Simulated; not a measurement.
**Preparing Si (Fd-3m) as a host crystal**

Before any defect goes in: Si (Fd-3m) at rest, and how it screens a charge.

Method: plane-wave PAW DFT, PBEsol; relaxation of the host's cell and atoms; PAW set soft_1, in the first sound run; inputs show where later runs differ.

## 1. Starting point

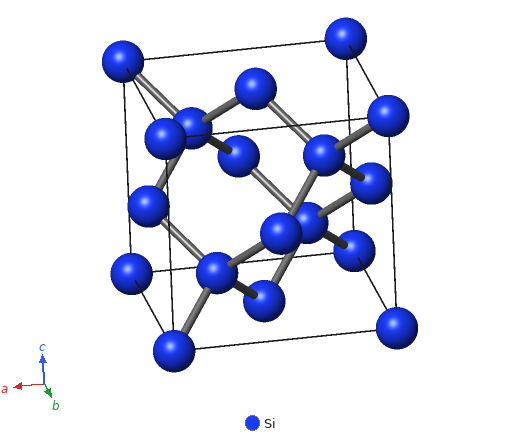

Start, viewed from a free direction; silicon blue. This picture shows the conventional cell, with its axes. Bonds to atoms that aren't drawn are left out. Some periodic images of atoms are drawn too.

As a file:

```cif
data_structure
_symmetry_space_group_name_H-M 'Fd-3m:1'
_symmetry_Int_Tables_number 227
_cell_length_a 5.4437
_cell_length_b 5.4437
_cell_length_c 5.4437
_cell_angle_alpha 90.000
_cell_angle_beta 90.000
_cell_angle_gamma 90.000
_cell_volume 161.32
loop_
_atom_site_label
_atom_site_type_symbol
_atom_site_symmetry_multiplicity
_atom_site_Wyckoff_symbol
_atom_site_fract_x
_atom_site_fract_y
_atom_site_fract_z
_atom_site_occupancy
Si1 Si 8 a 0.25000 0.25000 0.25000 1
```

## 2. Host cell relaxation

Cell and atoms are relaxed together, until forces and stress fall under their thresholds.

The input, cell/input.yaml:

```yaml
crystal:
  lattice:
    - [0.0, 2.7218512, 2.7218512]
    - [2.7218512, 0.0, 2.7218512]
    - [2.7218512, 2.7218512, 0.0]
  atoms:
    - { symbol: Si, position: [0.75, 0.75, 0.75] }
    - { symbol: Si, position: [0.5, 0.5, 0.5] }
basis:
  ecutwfc: 420
  xc_grid: 2
hamiltonian:
  xc: pbesol
  pseudopotentials: { kind: paw, paw: { folder: soft_1 }, xc_functional: pbe }
kpoints:
  mp_grid: { grid: [9, 9, 9] }
scf:
  occupations: { method: fixed }
  max_iter: 100
relax:
  f_tol: 0.005
  max_steps: 60
  cell: {}
output:
  forces: true
  stress: true
checkpoint:
  write: "../cell.run"
  compress: false
  write_wavefunctions: false
  write_every: 100000
```

Launch:

```
$ dft run input.yaml --threads 8 --pin off --max-ram 18841MiB --backend cpu --events-out ev --progress --plain --runs-dir out
```

Numbers of over 12 decimals in the logs are rounded to 6 here.

The program printed:

```text
[... repeated set-up lines and file paths are left out, and long positions are rounded to six places ...]
Engine: dft, aarch64-unknown-linux-gnu
Pseudopotentials: kind: paw
Pseudopotential: Si, paw, valence charge 4, recommended cutoff 420 eV (normal), soft_1/Si.paw
Functional definition: PBEsol
  exchange = pbesol_x
  correlation = pbesol_c
Crystal: 2 atoms, lattice volume = 40.330 Å³
Basis set: ecut = 420 eV, 749 PW (Γ), exchange–correlation on 54×54×54 points (8 copies of the dense FFT grid, shifted against one another)
Bands: 8, of which v1, the nominal top of the filled ones, is band 4 counted from 1 (3 counted from 0)
Symmetry: 48 space group operations
Space group: Fd-3m (ITA 227), of the structure as read, at distance tolerance 3.4e-5 Å
k-points: 35 of 729
Non-local potential: Si, projectors of the file, l = 0: 2, l = 1: 2, l = 2: 1
PAW form: soft (Blöchl's): semilocal exchange-correlation on the pseudo side does not see the compensation charge
PAW frozen core: Si, regenerated for the run's functional, and the local potential with it (the file was generated under x = pbe(κ = 0.804, μ = 0.219515), c = pbe(β = 0.066725))
PAW one-centre angular grid: Si, 110 points (default); XC on 64 Gauss nodes
Initial density: superposition of atomic densities (chi_scale 0.1, normalization cell)
Initial wavefunctions: pseudopotential atomic-orbital guess
Functional: x = pbesol(κ = 0.804, μ = 0.123457), c = pbesol(β = 0.046)
SCF iter   1: F=—  HF=-1243.200216 eV  |F-HF|=—  |Δ(HF+E_count)|=         —  Δρ=4.55e-2  dr2=7.41e-1  ethr=3.10e-3  ⟨swp⟩=4.7  Hψ=2049  notcnv=0  defer=55
preconditioner: auto → none  [insulator: Δε(μ)=0.842 eV  Ē_g=9.530 eV  n_scr=8 (ndim 8)  ℏωp=16.5 eV  f_vac=0.000  ε∞_Penn≈4.0]
SCF iter   2: F=—  HF=-1243.014813 eV  |F-HF|=—  |Δ(HF+E_count)|=   1.85e-1  Δρ=1.96e-2  dr2=1.19e-1  ethr=3.10e-3  ⟨swp⟩=1.9  Hψ=625  notcnv=0  defer=62
SCF iter   3: F=—  HF=-1242.986175 eV  |F-HF|=—  |Δ(HF+E_count)|=   2.86e-2  Δρ=1.46e-3  dr2=5.48e-4  ethr=1.48e-3  ⟨swp⟩=1.9  Hψ=335  notcnv=0  defer=62
SCF iter   4: F=—  HF=-1242.986450 eV  |F-HF|=—  |Δ(HF+E_count)|=   2.76e-4  Δρ=2.42e-4  dr2=1.34e-5  ethr=6.85e-6  ⟨swp⟩=2.1  Hψ=479  notcnv=0  defer=64
SCF iter   5: F=—  HF=-1242.986451 eV  |F-HF|=—  |Δ(HF+E_count)|=   5.08e-7  Δρ=2.85e-5  dr2=3.48e-7  ethr=1.68e-7  ⟨swp⟩=2.3  Hψ=413  notcnv=0  defer=30
SCF iter   6: F=-1242.986451 eV  HF=-1242.986451 eV  |F-HF|=5.97e-10  |Δ(HF+E_count)|=   4.04e-8  Δρ=3.77e-6  dr2=6.03e-9  ethr=1.25e-9  ⟨swp⟩=4.3  Hψ=854  notcnv=0
SCF 1 converged in 6 iterations: F = -1242.986451 eV  dr2 = 6.03e-9
  greatest PAW one-centre occupation: 0.626 electrons in one spin orbital (limit 2), on the Si atom at site 1 (counted from 0), in its partial waves of l = 0
relax step   1: F+E_penalty+E_count = -1242.98645087 eV  Δ(F+E_penalty+E_count) = +0.000e0 eV  max|allowed force component| = 9.252e-18 eV/Å  Δτ_max = 0.0000 Å  P = -0.523 GPa  Ω = 40.330 Å³  (6 SCF iters, dr2 threshold 1.00e-7 eV, accepted)
[... the SCF cycles and remarks between the steps are left out from here to the last step ...]
relax step   2: F+E_penalty+E_count = -1242.98680482 eV  Δ(F+E_penalty+E_count) = -3.540e-4 eV  max|allowed force component| = 3.701e-17 eV/Å  Δτ_max = 0.0000 Å  P = -0.123 GPa  Ω = 40.156 Å³  energy of the carried Pulay correction = +3.153e-6 eV  (3 SCF iters, dr2 threshold 2.00e-7 eV, accepted)
relax step   3: F+E_penalty+E_count = -1242.98682611 eV  Δ(F+E_penalty+E_count) = -2.128e-5 eV  max|allowed force component| = 4.163e-17 eV/Å  Δτ_max = 0.0000 Å  P = +0.001 GPa  Ω = 40.103 Å³  energy of the carried Pulay correction = +4.122e-6 eV  (3 SCF iters, dr2 threshold 3.79e-8 eV, accepted)
Initial wavefunctions: pseudopotential atomic-orbital guess (no wavefunctions were taken with the density)
iter 1 solved again at ethr=9.06e-8 eV; its pass at ethr=3.10e-3 eV (dr2=7.25e-6 eV) is discarded
SCF iter   1: F=—  HF=-1242.986822 eV  |F-HF|=—  |Δ(HF+E_count)|=         —  Δρ=3.55e-6  dr2=3.53e-9  ethr=9.06e-8  ⟨swp⟩=3.1  Hψ=2923  notcnv=0  defer=63
SCF iter   2: F=—  HF=-1242.986822 eV  |F-HF|=—  |Δ(HF+E_count)|=   1.81e-7  Δρ=1.97e-6  dr2=1.08e-9  ethr=4.41e-11  ⟨swp⟩=2.3  Hψ=436  notcnv=0  defer=48
SCF iter   3: F=-1242.986822 eV  HF=-1242.986822 eV  |F-HF|=2.05e-12  |Δ(HF+E_count)|=  6.82e-10  Δρ=2.33e-7  dr2=1.11e-11  ethr=1.00e-12  ⟨swp⟩=5.1  Hψ=1315  notcnv=0
SCF 4 converged in 3 iterations: F = -1242.986822 eV  dr2 = 1.11e-11
relax step   4: F+E_penalty+E_count = -1242.98682221 eV  Δ(F+E_penalty+E_count) = +3.898e-6 eV  max|allowed force component| = 6.881e-17 eV/Å  Δτ_max = 0.0000 Å  P = +0.001 GPa  Ω = 40.103 Å³  stress off target by 1.16e-3 GPa  SCF on the basis re-selected at this cell (its energy is not comparable with the rows above)  (3 SCF iters)
basis re-selected at this cell: Δ(F+E_penalty+E_count) = +3.898e-6 eV, ΔP = +0.000 GPa vs the last step (what re-selecting the basis moved, of the pressure what is left beyond the Pulay correction that the steps carried, after the strain that the cell walked [...]
SCF converged after 3 iterations
Free energy (F): -1242.986822 eV
Harris-Foulkes:  -1242.986822 eV  (|F-HF|=2.05e-12)
Internal energy: -1242.986822 eV  (E = F + TS)
E sigma→0 (E₀):  -1242.986822 eV
Fermi energy:    6.156956 eV
--- Per-component energies (eV) ---
  E_band       = 8.591815
  E_kinetic    = 80.988290
  E_local      = -48.891086  (includes V_loc(G=0)·N_el)
  E_nonlocal   = 45.841794
  E_hartree    = 14.658545
  E_xc         = -111.719261
  E_vxc        = -95.461596  (∫ρ·V_xc dr)
  E_paw        = -995.513296  (= ΣΔE_a)
  E_vpaw       = -3.202753  (= ΣTr[D̂ρ^β])
  E_aug_tail   = 0.000075  (compensation charges beyond the density's cutoff)
  E_ewald      = -228.415006
  E_core_change = 0.063121  (= ΣΔE_core)
  E_smearing   = -0.000000  (= −TS)
  E_closure    = 0.000000  (closes the sum)
  Σ components = -1242.986822   (vs F -1242.986822, Δ=0.00e0)
--- Forces (eV/Å), atoms counted from 1 ---
  atom   1  Si    -0.00000000    -0.00000000     0.00000000
  atom   2  Si     0.00000000     0.00000000    -0.00000000
  max |Σ_I F_I| component: 5.55e-17 eV/Å
--- Stress (GPa, compression-positive) ---
        0.001159      -0.000000      -0.000000
       -0.000000       0.001159      -0.000000
        0.000000      -0.000000       0.001159
  P = ⅓ Tr σ = 0.0012 GPa (0.012 kbar)
--- Relaxed structure (3 steps of the walk, 3 accepted, 1 SCFs on fresh bases) ---
  F+E_penalty+E_count = -1242.98682221 eV   max|allowed force component| = 6.881e-17 eV/Å   (the final SCF, on the basis selected at the relaxed cell)
  cell:  # Å, volume = 40.1027 Å³
    - [0, 2.716739, 2.716739]
    - [2.716739, 0, 2.716739]
    - [2.716739, 2.716739, 0]
  atoms:
    - { symbol: Si, position: [0.75, 0.75, 0.75] }
    - { symbol: Si, position: [0.5, 0.5, 0.5] }
```

The job ended after 1 s (8 threads of Arm Neoverse V2, shared host; peak memory 0.28 GiB; 3 s of CPU time).

The steps of the relaxation:

| step | energy less that of the first step (eV) | largest force component (eV/Å) | pressure (GPa) | volume (Å³) |
| --- | --- | --- | --- | --- |
| 1 | 0.0000 | 0.0000 | -0.52 | 40.33 |
| 2 | -0.0004 | 0.0000 | -0.12 | 40.16 |
| 3 | -0.0004 | 0.0000 | 0.00 | 40.10 |
| 4* | -0.0004 | 0.0000 | 0.00 | 40.10 |

Relaxation steps marked * repeat the geometry before them on a plane-wave basis chosen anew for their cell, so energy and pressure can jump there.

Forces are held to the 48 operations that the run works with; a distortion that breaks them can't arise in this run.

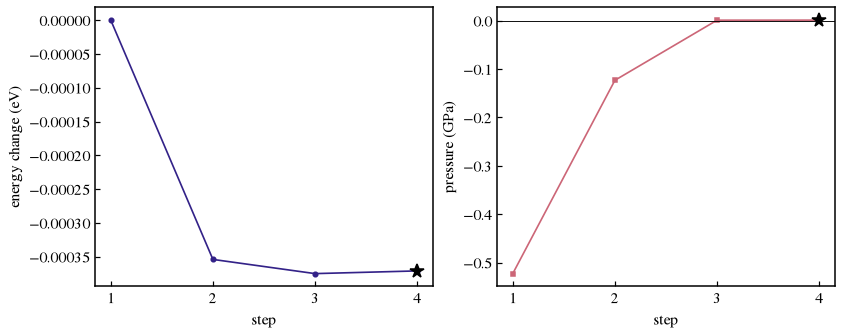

Energy and pressure along the relaxation. Stars mark steps on a basis chosen anew.

| conventional cell, symmetrised | before | after | change |
| --- | --- | --- | --- |
| a (Å) | 5.444 | 5.433 | -0.2 % |
| b (Å) | 5.444 | 5.433 | -0.2 % |
| c (Å) | 5.444 | 5.433 | -0.2 % |
| volume (Å³/atom) | 20.16 | 20.05 | -0.6 % |

The relaxed structure:

```
Si
1.0
     0.00000    2.71674    2.71674
     2.71674    0.00000    2.71674
     2.71674    2.71674    0.00000
Si
2
Direct
  0.75000 0.75000 0.75000
  0.50000 0.50000 0.50000
```

This step gave:

```
pressure : 0.001159 GPa
```

## 3. Dielectric tensors of the host

The response to a uniform electric field gives the electronic dielectric tensor.

This step: plane-wave PAW DFPT, PBEsol; dielectric tensors, Born charges and zone-centre modes of the host; PAW set soft_1.

The input, eps/input.yaml:

```yaml
crystal:
  lattice:
    - [0.0, 2.7167385685, 2.7167385685]
    - [2.7167385685, 0.0, 2.7167385685]
    - [2.7167385685, 2.7167385685, 0.0]
  atoms:
    - { symbol: Si, position: [0.75, 0.75, 0.75] }
    - { symbol: Si, position: [0.5, 0.5, 0.5] }
basis:
  ecutwfc: 420
hamiltonian:
  xc: pbesol
  pseudopotentials: { kind: paw, paw: { folder: soft_1 }, xc_functional: pbe }
kpoints:
  mp_grid: { grid: [8, 8, 8] }
scf:
  occupations: { method: fixed }
  max_iter: 100
phonons:
  method: dfpt
  dielectric: true
  rigid_motions: translations
```

The program printed:

```text
[...]
Crystal: 2 atoms, lattice volume = 40.103 Å³
Basis set: ecut = 420 eV, 749 PW (Γ), exchange–correlation on 64×64×64 points (8 copies of the dense FFT grid, shifted against one another)
Bands: 8, of which v1, the nominal top of the filled ones, is band 4 counted from 1 (3 counted from 0)
Symmetry: 48 space group operations
k-points: 95 of 512 (irreducible under 4 space group operations, time reversal used)
[...]
SCF iter   1: F=—  HF=-1243.202028 eV  |F-HF|=—  |Δ(HF+E_count)|=         —  Δρ=4.58e-2  dr2=7.50e-1  ethr=3.10e-3  ⟨swp⟩=4.7  Hψ=5564  notcnv=0  defer=157
[...]
SCF iter   7: F=-1242.984386 eV  HF=-1242.984386 eV  |F-HF|=6.82e-13  |Δ(HF+E_count)|=  6.07e-10  Δρ=1.10e-7  dr2=7.83e-12  ethr=1.25e-12  ⟨swp⟩=9.2  Hψ=5627  notcnv=0
SCF 1 converged in 7 iterations: F = -1242.984386 eV  dr2 = 7.83e-12
[...]
NSCF: frozen V_eff on 66 k-points
DFPT response loops at Γ: preconditioner auto → none (the input reference at scf.mixing.eps_inf says where Resta's filter doesn't serve); β = 0.50; Broyden in place of MSR1
── the response to a field inside a basis, on 8×8×8 k-points: an SCF that follows is theirs, and a resumed run solves both again ──
Bands: 5, of which v1, the nominal top of the filled ones, is band 4 counted from 1 (3 counted from 0)
k-points: 60 of 512 (irreducible under 12 space group operations)
[...]
Eigensolver: Dense (60 Hₖ)
SCF iter   1: F=—  HF=-1242.988153 eV  |F-HF|=—  |Δ(HF+E_count)|=         —  Δρ=1.15e-4  dr2=6.42e-6  ethr=1.00e-1
[...]
SCF iter   3: F=-1242.988152 eV  HF=-1242.988152 eV  |F-HF|=4.84e-9  |Δ(HF+E_count)|=   5.75e-8  Δρ=5.35e-6  dr2=7.10e-9  ethr=1.03e-8
SCF 1 converged in 3 iterations: F = -1242.988152 eV  dr2 = 7.10e-9
[...]
WARN: field response: ε∞ stands inside a basis, on 8×8×8 points; [...]
SCF converged after 7 iterations
Free energy (F): -1242.984386 eV
[...]
Internal energy: -1242.984386 eV  (E = F + TS)
E sigma→0 (E₀):  -1242.984386 eV
Fermi energy:    6.157977 eV
[...]
--- Band table (eV; the first three rows and the last of 95) ---
[...]
[... further k-points left out ...]
--- Phonons (Γ-DFPT): 1 representative perturbation + reference, on 95 of 512 k-points (Σ response iterations 3) ---
  k mesh reduced under 4 symmetry operations, with k and −k counted as one. Each operation leaves every solved perturbation unchanged. A smaller set is not considered because the run solves the response to a homogeneous field
  ASR residual: 1.069e-5 → 0.000e0 eV/Å²; symmetrization residual: 2.435e-14 eV/Å²
  ASR residual per site (eV/Å²): 1.07e-5 1.07e-5
  Γ frequencies (cm⁻¹): 0.00 0.00 0.00 509.07 509.07 509.07
  ε∞ (high-frequency dielectric tensor):
       13.284028    -0.000000    -0.000000
       -0.000000    13.284028     0.000000
       -0.000000     0.000000    13.284028
  ε⁰ (static dielectric tensor: ions relaxed, cell fixed):
       13.284028    -0.000000    -0.000000
       -0.000000    13.284028     0.000000
       -0.000000     0.000000    13.284028
  ε⁰ − ε∞ (ionic part):
        0.000000     0.000000    -0.000000
        0.000000     0.000000     0.000000
       -0.000000     0.000000     0.000000
  softest optical mode at Γ: 509.07 cm⁻¹; the repairs (sum rule, projections) moved no ω² at Γ by more than (0.32 cm⁻¹)²
  Born effective charges Z* (e; rows j = field, columns β = displacement):
    site 0:
        -0.00000   -0.00000   -0.00000
        -0.00000    0.00000    0.00000
        -0.00000    0.00000    0.00000
    site 1:
         0.00000    0.00000    0.00000
         0.00000    0.00000   -0.00000
         0.00000   -0.00000   -0.00000
  Z* charge neutrality: 1.590e-3 e pre-enforcement
  solved inside a basis spanned on kpoints, on 8×8×8 k-points, its susceptibility summed on 12×12×12: ε∞ is read to err by 5.0e-2, Z* by 5.2e-3 e (field_mesh: kpoints solves on kpoints)
  optical modes at Γ without the LO–TO term, one row a degenerate level:
      ω (cm⁻¹)  modes    IR ((D/Å)²/amu)
        509.07      3             0.0000
  optical modes at Γ + LO–TO along q̂ = [1.0000, 0.0000, 0.0000]:
      ω (cm⁻¹)  modes    IR ((D/Å)²/amu)
        509.07      3             0.0000
  optical modes at Γ + LO–TO along q̂ = [0.0000, 1.0000, 0.0000]:
      ω (cm⁻¹)  modes    IR ((D/Å)²/amu)
        509.07      3             0.0000
  optical modes at Γ + LO–TO along q̂ = [0.0000, 0.0000, 1.0000]:
      ω (cm⁻¹)  modes    IR ((D/Å)²/amu)
        509.07      3             0.0000
```

Elapsed: 2.6 s, on 8 threads; peak memory 0.41 GiB.

Electronic dielectric tensor:

```
13.28  0.00  0.00
 0.00 13.28  0.00
 0.00  0.00 13.28
```

Static dielectric tensor:

```
13.28  0.00  0.00
 0.00 13.28  0.00
 0.00  0.00 13.28
```

The electronic dielectric tensor is isotropic, 13.28. The static dielectric tensor is isotropic, 13.28.

## 4. Host on a dense mesh

This step: plane-wave PAW DFT, PBEsol; single point of the defect-free host, a test of the k-point sampling; PAW set soft_1.

The input, dense/input.yaml:

```yaml
crystal:
  lattice:
    - [0.0, 2.7167385685, 2.7167385685]
    - [2.7167385685, 0.0, 2.7167385685]
    - [2.7167385685, 2.7167385685, 0.0]
  atoms:
    - { symbol: Si, position: [0.75, 0.75, 0.75] }
    - { symbol: Si, position: [0.5, 0.5, 0.5] }
basis:
  ecutwfc: 420
  xc_grid: 2
hamiltonian:
  xc: pbesol
  pseudopotentials: { kind: paw, paw: { folder: soft_1 }, xc_functional: pbe }
kpoints:
  mp_grid: { grid: [9, 9, 9] }
scf:
  occupations: { method: fermi_dirac, width: 0.01 }
  max_iter: 100
  lower_state_search: "off"
checkpoint:
  write: "../dense.run"
  compress: false
  write_wavefunctions: false
  write_every: 100000
```

The program printed:

```text
[...]
Crystal: 2 atoms, lattice volume = 40.103 Å³
Basis set: ecut = 420 eV, 749 PW (Γ), exchange–correlation on 54×54×54 points (8 copies of the dense FFT grid, shifted against one another)
Bands: 8, of which v1, the nominal top of the filled ones, is band 4 counted from 1 (3 counted from 0)
Symmetry: 48 space group operations
[...]
k-points: 35 of 729
[...]
SCF iter   1: F=—  HF=-1243.203737 eV  |F-HF|=—  |Δ(HF+E_count)|=         —  Δρ=4.58e-2  dr2=7.47e-1  ethr=3.10e-3  ⟨swp⟩=6.7  Hψ=2721  notcnv=0
[...]
SCF iter   6: F=-1242.986822 eV  HF=-1242.986822 eV  |F-HF|=3.48e-10  |Δ(HF+E_count)|=   3.24e-8  Δρ=3.53e-6  dr2=5.22e-9  ethr=1.25e-9  ⟨swp⟩=2.0  Hψ=560  notcnv=0
SCF 1 converged in 6 iterations: F = -1242.986822 eV  dr2 = 5.22e-9
[...]
SCF converged after 6 iterations
Free energy (F): -1242.986822 eV
[...]
Internal energy: -1242.986822 eV  (E = F + TS)
E sigma→0 (E₀):  -1242.986822 eV
Fermi energy:    6.390812 eV
[...]
```

Elapsed: 0.22 s, on 8 threads; peak memory 0.26 GiB.

(Continued in part 2 of 2.)

[Logs are printed without paths, hosts, clocks, repeated set-up lines and the standing remarks that a program may print on its own settings, such as how far it seeks lower states.]

[Hosts, paths, dates, database ids (printed as entryN), source tags and the programs' standing remarks are cut or masked in the printed files.]

[Runs of the host that timed out are not shown.]

[For some hosts the program warned that the k-mesh of the response run may be too coarse for force constants and the static dielectric constant; such warnings are not always shown.]
